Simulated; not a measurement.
# ε₂ of SrLi₂SnS₄ by r²SCAN, LDA and PBE

SrLi₂SnS₄ in the tetragonal space group I4̄2m; a = 6.659 Å and c = 7.918 Å. The same cell was run with r²SCAN, LDA and PBE on 6 × 6 × 6 k-points, for independent particles. The plot shows ε₂ for a field across the optic axis.

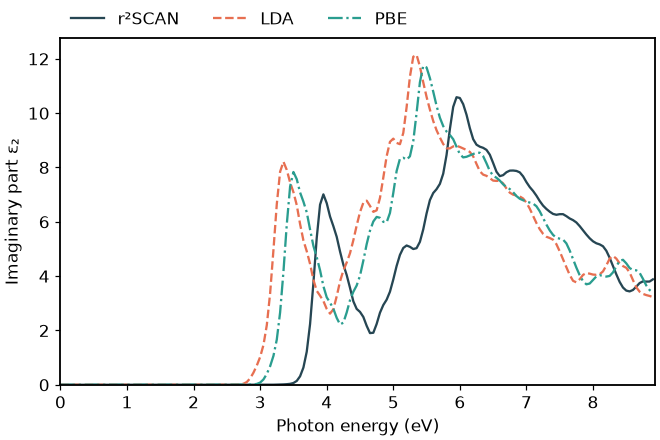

| functional | smallest vertical gap (eV) | ε∞, field across the optic axis |
| --- | --- | --- |
| r²SCAN | 3.09 | 5.14 |
| LDA | 2.46 | 6.12 |
| PBE | 2.67 | 5.77 |

r²SCAN opens the widest vertical gap, 3.09 eV, 0.63 eV more than LDA, and has the lowest ε∞. Moved up by 0.65 eV, the curve of LDA stays within 16 % of the tallest peak from that of r²SCAN. Small bumps can be left over from the k-mesh. The attraction between electron and hole is left out; it would move strength to lower energies. Local fields are left out. All of these functionals as a rule give too small a gap. Spin–orbit coupling, sizeable for Sn, isn't included.

Values given without a source come from calculations.

Measured cost of the runs behind these results (SCF and optical response, SrLi2SnS4, 8 atoms, k-mesh 5×5×5, dense mesh 6×6×6), all on 4 threads of Intel Xeon 6975P-C (Granite Rapids), shared host:

| level | cutoff | wall time |
| --- | --- | --- |
| PBE | 420 eV | 39 s |
| LDA | 420 eV | 39 s |
| r2SCAN | 500 eV | 48 s |
